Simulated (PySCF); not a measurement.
**From one method to the next for RbBr**

Starting from one script, swap the method and compare what comes out for RbBr.

The runs use PySCF 2.14.0; method and basis as typed in the scripts.

4 further runs of the same task are left out: 1 for a known fault of the program, 3 that didn't finish.

## (1) The starting structure

RbBr: 2 atoms, charge 0, spin multiplicity 1.

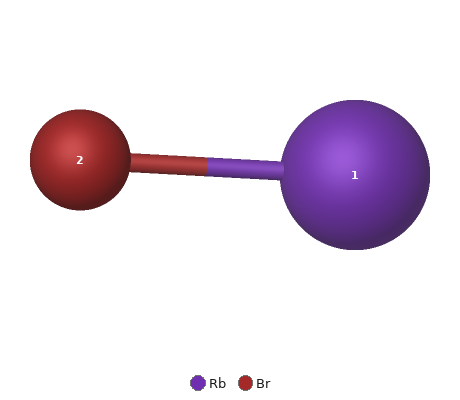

Start geometry, drawn with rubidium purple, bromine red; atoms are numbered from 1 in the order of the file.

## (2) Base script

The input, input.py:

```python
from pyscf import gto, dft

mol = gto.M(
    atom='Rb 0 0 0; Br 0 0 2.953',
    basis='sbkjc',
    ecp={'Rb': 'sbkjc', 'Br': 'sbkjc'},
    charge=0,
    spin=0,
    verbose=4,
)
mf = dft.UKS(mol, xc='camb3lyp')
mf.kernel()
mf.dip_moment()
print('orbital energies (hartree):', [e[max(0, n-3):n+3].round(4) for e, n in zip(mf.mo_energy, mol.nelec)])
```

The run is started by

```console
OMP_NUM_THREADS=1 python input.py
```

Log:

```text
PySCF version 2.14.0

[INPUT] verbose = 4
[INPUT] num. atoms = 2
[INPUT] num. electrons = 8
[INPUT] charge = 0
[INPUT] spin (= nelec alpha-beta = 2S) = 0
[INPUT] symmetry False subgroup None
[INPUT] Mole.unit = angstrom
[INPUT] Symbol           X                Y                Z      unit          X                Y                Z       unit  Magmom
[INPUT]  1 Rb     0.000000000000   0.000000000000   0.000000000000 AA    0.000000000000   0.000000000000   0.000000000000 Bohr   0.0
[INPUT]  2 Br     0.000000000000   0.000000000000   2.953000000000 AA    0.000000000000   0.000000000000   5.580361245841 Bohr   0.0

nuclear repulsion = 1.25439907769726
number of shells = 8
number of NR pGTOs = 36
number of NR cGTOs = 16
basis = sbkjc
ecp = {'Rb': 'sbkjc', 'Br': 'sbkjc'}

******** <class 'pyscf.dft.uks.UKS'> ********
method = UKS
initial guess = minao
damping factor = 0
level_shift factor = 0
DIIS = <class 'pyscf.scf.diis.CDIIS'>
diis_start_cycle = 1
diis_space = 8
diis_damp = 0
SCF conv_tol = 1e-09
SCF conv_tol_grad = None
SCF max_cycles = 50
direct_scf = True
direct_scf_tol = 1e-13
number electrons alpha = 4  beta = 4
XC library pyscf.dft.libxc version 7.0.0
    S. Lehtola, C. Steigemann, M. J.T. Oliveira, and M. A.L. Marques.,  SoftwareX 7, 1–5 (2018)
XC functionals = camb3lyp
    T. Yanai, D. P. Tew, and N. C. Handy.,  Chem. Phys. Lett. 393, 51 (2004)
radial grids:
    Treutler-Ahlrichs [JCP 102, 346 (1995); DOI:10.1063/1.469408] (M4) radial grids

becke partition: Becke, JCP 88, 2547 (1988); DOI:10.1063/1.454033
pruning grids: <function nwchem_prune>
grids dens level: 3
symmetrized grids: False
atomic radii adjust function: <function treutler_atomic_radii_adjust>
small_rho_cutoff = 0
Set gradient conv threshold to 3.16228e-05
tot grids = 42336
init E= -13.1713977486395
[... the frontier-level lines of each cycle are left out ...]
cycle= 1 E= -13.5998358811772  delta_E= -0.428  |g|= 0.0333  |ddm|= 1.46
cycle= 2 E= -13.6014378301969  delta_E= -0.0016  |g|= 0.0169  |ddm|= 0.108
cycle= 3 E= -13.601700914614  delta_E= -0.000263  |g|= 0.00171  |ddm|= 0.0354
cycle= 4 E= -13.6017134758241  delta_E= -1.26e-05  |g|= 0.000359  |ddm|= 0.00844
cycle= 5 E= -13.6017139879511  delta_E= -5.12e-07  |g|= 3.46e-05  |ddm|= 0.00192
cycle= 6 E= -13.6017139925737  delta_E= -4.62e-09  |g|= 3.81e-06  |ddm|= 0.000166
cycle= 7 E= -13.601713992649  delta_E= -7.53e-11  |g|= 5.34e-07  |ddm|= 2.52e-05
Extra cycle  E= -13.6017139926497  delta_E= -7.34e-13  |g|= 2.93e-07  |ddm|= 2.19e-06
converged SCF energy = -13.6017139926497  <S^2> = -7.9936058e-15  2S+1 = 1
Dipole moment(X, Y, Z, Debye):  0.00000,  0.00000, -13.38619
orbital energies (hartree): [array([-0.2466, -0.2374, -0.2374, -0.0339,  0.0098,  0.0098]), array([-0.2466, -0.2374, -0.2374, -0.0339,  0.0098,  0.0098])]
```

It took 1.2 s on 1 thread of Arm Neoverse V2, shared host.

It gives: E(SCF) = -13.601714 Eh, 7 cycles, μ = 13.39 D.

The bond length is a typed value, not an optimised one.

## (3) Gradient

Run 1 changes step after the SCF: none → gradient.

input.py, as its differences from that of step 2:

```diff
@@ -12,2 +12,5 @@
 mf.kernel()
+g = mf.nuc_grad_method()
+g.grid_response = True
+g.kernel()
 mf.dip_moment()
```

The run is started by

```console
OMP_NUM_THREADS=1 python input.py
```

Log:

```text
[... 50 set-up lines left out, the same as in an earlier log ...]
init E= -13.1713977486395
[... the frontier-level lines of each cycle are left out ...]
cycle= 1 E= -13.5998358811772  delta_E= -0.428  |g|= 0.0333  |ddm|= 1.46
cycle= 2 E= -13.6014378301969  delta_E= -0.0016  |g|= 0.0169  |ddm|= 0.108
cycle= 3 E= -13.601700914614  delta_E= -0.000263  |g|= 0.00171  |ddm|= 0.0354
cycle= 4 E= -13.6017134758241  delta_E= -1.26e-05  |g|= 0.000359  |ddm|= 0.00844
cycle= 5 E= -13.6017139879511  delta_E= -5.12e-07  |g|= 3.46e-05  |ddm|= 0.00192
cycle= 6 E= -13.6017139925737  delta_E= -4.62e-09  |g|= 3.81e-06  |ddm|= 0.000166
cycle= 7 E= -13.601713992649  delta_E= -7.53e-11  |g|= 5.34e-07  |ddm|= 2.52e-05
Extra cycle  E= -13.6017139926497  delta_E= -7.34e-13  |g|= 2.93e-07  |ddm|= 2.19e-06
converged SCF energy = -13.6017139926497  <S^2> = -7.9936058e-15  2S+1 = 1

******** <class 'pyscf.grad.uks.Gradients'> for <class 'pyscf.dft.uks.UKS'> ********
unit = Eh/Bohr
grid_response = True
--------------- UKS gradients ---------------
         x                y                z
0 Rb     0.0000000000     0.0000000000    -0.0042969249
1 Br    -0.0000000000    -0.0000000000     0.0042969249
----------------------------------------------
Dipole moment(X, Y, Z, Debye):  0.00000,  0.00000, -13.38619
orbital energies (hartree): [array([-0.2466, -0.2374, -0.2374, -0.0339,  0.0098,  0.0098]), array([-0.2466, -0.2374, -0.2374, -0.0339,  0.0098,  0.0098])]
```

Run time: 1.6 s. Hardware: 1 thread of Arm Neoverse V2, shared host.

This run: E(SCF) = -13.601714 Eh (no change), 7 cycles, μ = 13.39 D, gradient on the second atom 0.0043 Eh/bohr.

## (4) B3lyp

Run 2 changes functional: camb3lyp → b3lyp.

input.py, as its differences from that of step 2:

```diff
@@ -10,3 +10,3 @@
 )
-mf = dft.UKS(mol, xc='camb3lyp')
+mf = dft.UKS(mol, xc='b3lyp')
 mf.kernel()
```

The run is started by

```console
OMP_NUM_THREADS=1 python input.py
```

Log:

```text
[... 37 set-up lines left out, the same as in an earlier log ...]
XC functionals = b3lyp
    P. J. Stephens, F. J. Devlin, C. F. Chabalowski, and M. J. Frisch.,  J. Phys. Chem. 98, 11623 (1994)
[... 11 set-up lines left out, the same as in an earlier log ...]
init E= -13.2649985912896
[... the frontier-level lines of each cycle are left out ...]
cycle= 1 E= -13.6252953038982  delta_E= -0.36  |g|= 0.0651  |ddm|= 1.59
cycle= 2 E= -13.6272039515396  delta_E= -0.00191  |g|= 0.0441  |ddm|= 0.22
cycle= 3 E= -13.6292006917992  delta_E= -0.002  |g|= 0.00494  |ddm|= 0.0966
cycle= 4 E= -13.6292236169154  delta_E= -2.29e-05  |g|= 0.00031  |ddm|= 0.00967
cycle= 5 E= -13.6292237219766  delta_E= -1.05e-07  |g|= 5.35e-06  |ddm|= 0.000791
cycle= 6 E= -13.6292237221102  delta_E= -1.34e-10  |g|= 6.03e-07  |ddm|= 3.51e-05
Extra cycle  E= -13.6292237221125  delta_E= -2.32e-12  |g|= 1.45e-07  |ddm|= 4.56e-06
converged SCF energy = -13.6292237221125  <S^2> = -5.3290705e-15  2S+1 = 1
Dipole moment(X, Y, Z, Debye):  0.00000,  0.00000, -13.19208
orbital energies (hartree): [array([-0.1916, -0.1823, -0.1823, -0.0527, -0.0031, -0.0031]), array([-0.1916, -0.1823, -0.1823, -0.0527, -0.0031, -0.0031])]
```

Wall time 1 s (1 thread of Arm Neoverse V2, shared host).

Outcome: E(SCF) = -13.629224 Eh, 6 cycles, μ = 13.19 D.

## (5) MP2 (UHF)

Run 3 changes step after the SCF: none → mp2; SCF type: UKS → UHF; functional: camb3lyp → none (Hartree–Fock).

input.py, as its differences from that of step 2:

```diff
@@ -1,2 +1,2 @@
-from pyscf import gto, dft
+from pyscf import gto, scf, mp
 
@@ -10,4 +10,5 @@
 )
-mf = dft.UKS(mol, xc='camb3lyp')
+mf = scf.UHF(mol)
 mf.kernel()
+mp.MP2(mf).kernel()
 mf.dip_moment()
```

The run is started by

```console
OMP_NUM_THREADS=1 python input.py
```

Log:

```text
[... 20 set-up lines left out, the same as in an earlier log ...]
******** <class 'pyscf.scf.uhf.UHF'> ********
method = UHF
[... 14 set-up lines left out, the same as in an earlier log ...]
init E= -12.865168024539
[... the frontier-level lines of each cycle are left out ...]
cycle= 1 E= -13.3611099053632  delta_E= -0.496  |g|= 0.119  |ddm|= 1.33
cycle= 2 E= -13.3752127963516  delta_E= -0.0141  |g|= 0.0249  |ddm|= 0.29
cycle= 3 E= -13.375798583628  delta_E= -0.000586  |g|= 0.00246  |ddm|= 0.0521
cycle= 4 E= -13.3758225316707  delta_E= -2.39e-05  |g|= 0.000574  |ddm|= 0.0114
cycle= 5 E= -13.3758238700945  delta_E= -1.34e-06  |g|= 9.19e-05  |ddm|= 0.00267
cycle= 6 E= -13.3758238938758  delta_E= -2.38e-08  |g|= 1.47e-05  |ddm|= 0.000509
cycle= 7 E= -13.3758238944935  delta_E= -6.18e-10  |g|= 2.2e-06  |ddm|= 7.14e-05
Extra cycle  E= -13.3758238945026  delta_E= -9.03e-12  |g|= 6.15e-07  |ddm|= 7.63e-06
converged SCF energy = -13.3758238945026  <S^2> = -3.5527137e-15  2S+1 = 1

******** <class 'pyscf.mp.ump2.UMP2'> ********
nocc = (np.int64(4), np.int64(4)), nmo = (16, 16)
E(UMP2) = -13.399438802777  E_corr = -0.0236149082744595
E(SCS-UMP2) = -13.3994294029421  E_corr = -0.0236055084395663
E_corr(same-spin) = -0.00546044018052125
E_corr(oppo-spin) = -0.0181544680939382
Dipole moment(X, Y, Z, Debye):  0.00000, -0.00000, -13.62970
orbital energies (hartree): [array([-0.3025, -0.2921, -0.2921, -0.0164,  0.0216,  0.0216]), array([-0.3025, -0.2921, -0.2921, -0.0164,  0.0216,  0.0216])]
```

Wall time 0.65 s (1 thread of Arm Neoverse V2, shared host).

Result: E(SCF) = -13.375824 Eh, 7 cycles, E(MP2) − E(SCF) = -0.02361 Eh, μ = 13.63 D (of the SCF density).

## (6) Side by side

```tsv
run	E(SCF) (hartree)	from base (eV)	cycles	gap (eV)	SCF dipole (D)	after the SCF
base	-13.601714	0	7	5.54	13.39	n/a
gradient	-13.601714	0.0000	7	5.54	13.39	n/a
b3lyp	-13.629224	not comparable	6	3.53	13.19	n/a
MP2 (UHF)	-13.375824	not comparable	7	7.50	13.63	MP2 correlation -0.643 eV
```

Wall time on 1 thread of Arm Neoverse V2, shared host, start-up included: base 1.2 s; gradient 1.6 s; b3lyp 1 s; MP2 (UHF) 0.65 s.

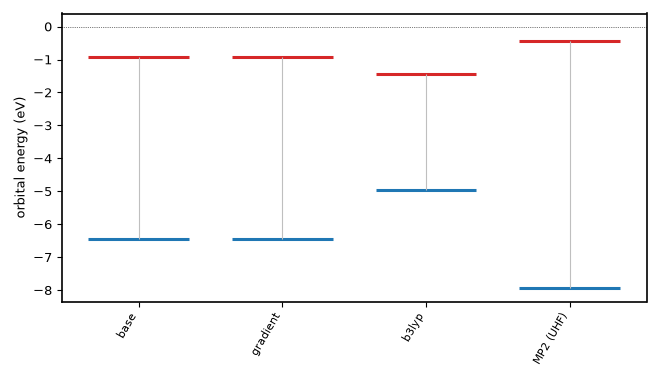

Highest filled (blue) and lowest empty (red) level of each run.

What this shows: Total energies of different functionals can't be compared with each other; differences within one functional can.
